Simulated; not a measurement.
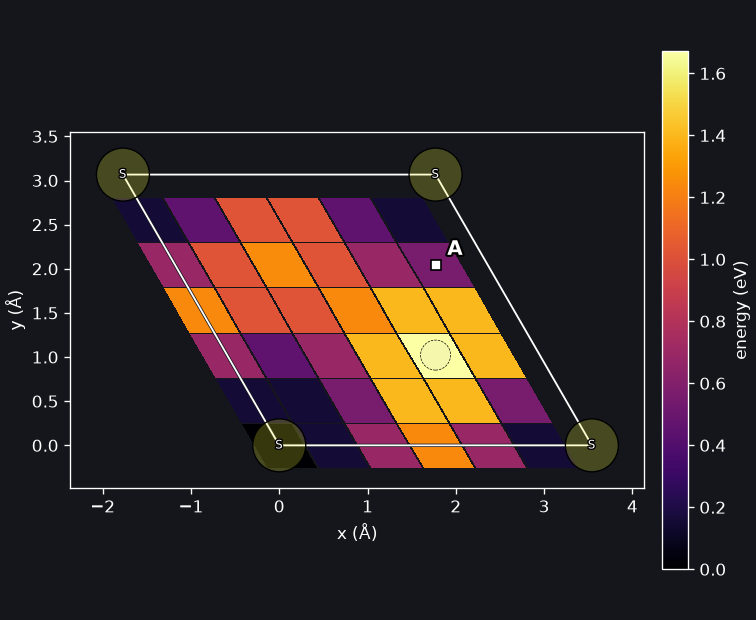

S on a two-dimensional sheet of PtS₂ (1T type) (3 atoms of substrate and one adsorbate in a 1 × 1 cell). S is moved over the surface cell; relaxed at each place: the height of the adsorbate's atoms; substrate rigid; the origin of the map has the adsorbate above S3. Places are given modulo a cell vector. The map is drawn in real space over the plane of the surface. Grid: 6 × 6 points; 10 points were computed and 26 follow by symmetry. Energies are in eV, from the lowest grid point. Energies and slopes of some neighbouring points disagree (a jump in structure or state, or too coarse a mesh). The relaxed height changes by up to 0.9 Å between neighbouring points. The magnetic moment jumps between some neighbouring points. With one adsorbate in each 1 × 1 cell, its nearest image is 3.5 Å away, so neighbouring adsorbates interact. Method: DFT PBE+D3(BJ), scalar-relativistic, plane waves, PAW. Settings: cutoff 420 eV, k-mesh 9×9×1, gaussian smearing 0.05 eV, spin-polarised.

Drawn: one coloured cell a grid point, labelled circles for the atoms of the top layer and small ones for the second layer, the outline of one cell of the plane, the point A.

Which way does the force act at A, and how strong is it?

A, at (5/6, 4/6) of the cell vectors, is not a stationary point. The computed force is 1.3 eV/Å in the plane, pointing up in the picture (components 0.0 and 1.3 eV/Å).

PAW datasets: the set soft_1.

The run behind this (4 atoms in its input) needed 33 min on one thread of AMD EPYC 7R43 (Zen 3). Command: `dft run input.yaml --threads 1 --pin off --max-ram 3072MiB --backend cpu --events-out ev --progress --plain --runs-dir out`. The host was shared, so the time is rough. The program was a development build.
